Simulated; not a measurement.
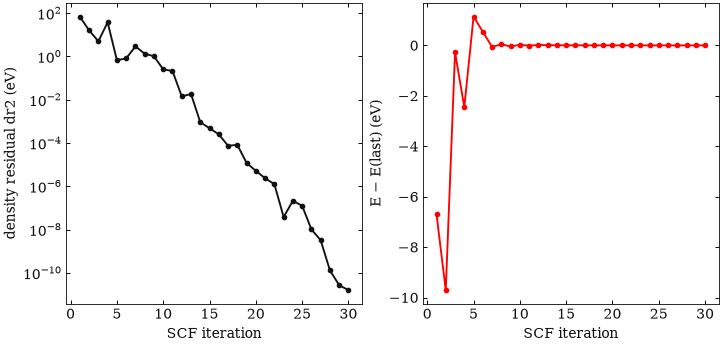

The plot shows the SCF iterations of a calculation: density residual dr2, Harris–Foulkes energy less its last value. dr2 is the charge part; the magnetisation has a residual of its own.

Program: an electronic-structure code.

```
crystal:
  lattice:
    - [4.1444, 0.0, 0.0]
    - [0.0, 4.1444, 0.0]
    - [0.0, 0.0, 4.1444]
  atoms:
    - { symbol: Yb, position: [0.0, 0.0, 0.0], spin: 1.0 }
    - { symbol: B, position: [0.207, 0.5, 0.5] }
    - { symbol: B, position: [0.5, 0.207, 0.5] }
    - { symbol: B, position: [0.793, 0.5, 0.5] }
    - { symbol: B, position: [0.5, 0.793, 0.5] }
    - { symbol: B, position: [0.5, 0.5, 0.207] }
    - { symbol: B, position: [0.5, 0.5, 0.793] }
  symmetry: { detect: false, time_reversal: true }
magnetization:
  spin_polarized: true
hamiltonian:
  xc: r2scan
  pseudopotentials: { kind: paw }
basis:
  ecutwfc: 500
kpoints:
  mp_grid: { grid: [4, 4, 4] }
scf:
  occupations: { method: fermi_dirac, width: 0.1 }
  lower_state_search: "off"
output:
  forces: true
  stress: true
```

### Did the calculation converge?

It converged, after 30 iterations. The residual falls unevenly and jumps up by a factor of two or more 3 times on the way down. The program keeps the magnetisation out of the quasi-Newton mixer until iteration 14 and then restarts the mixer with it. The program put off closing at iteration 28, as the moment had not settled.

### Read the residual at the first and at the last step drawn.

It starts near 70 and ends near 2 × 10⁻¹¹ eV.

Run time: the run behind this (7 atoms in its input) took 75 s on 2 threads (processor not recorded). The program was a development build.
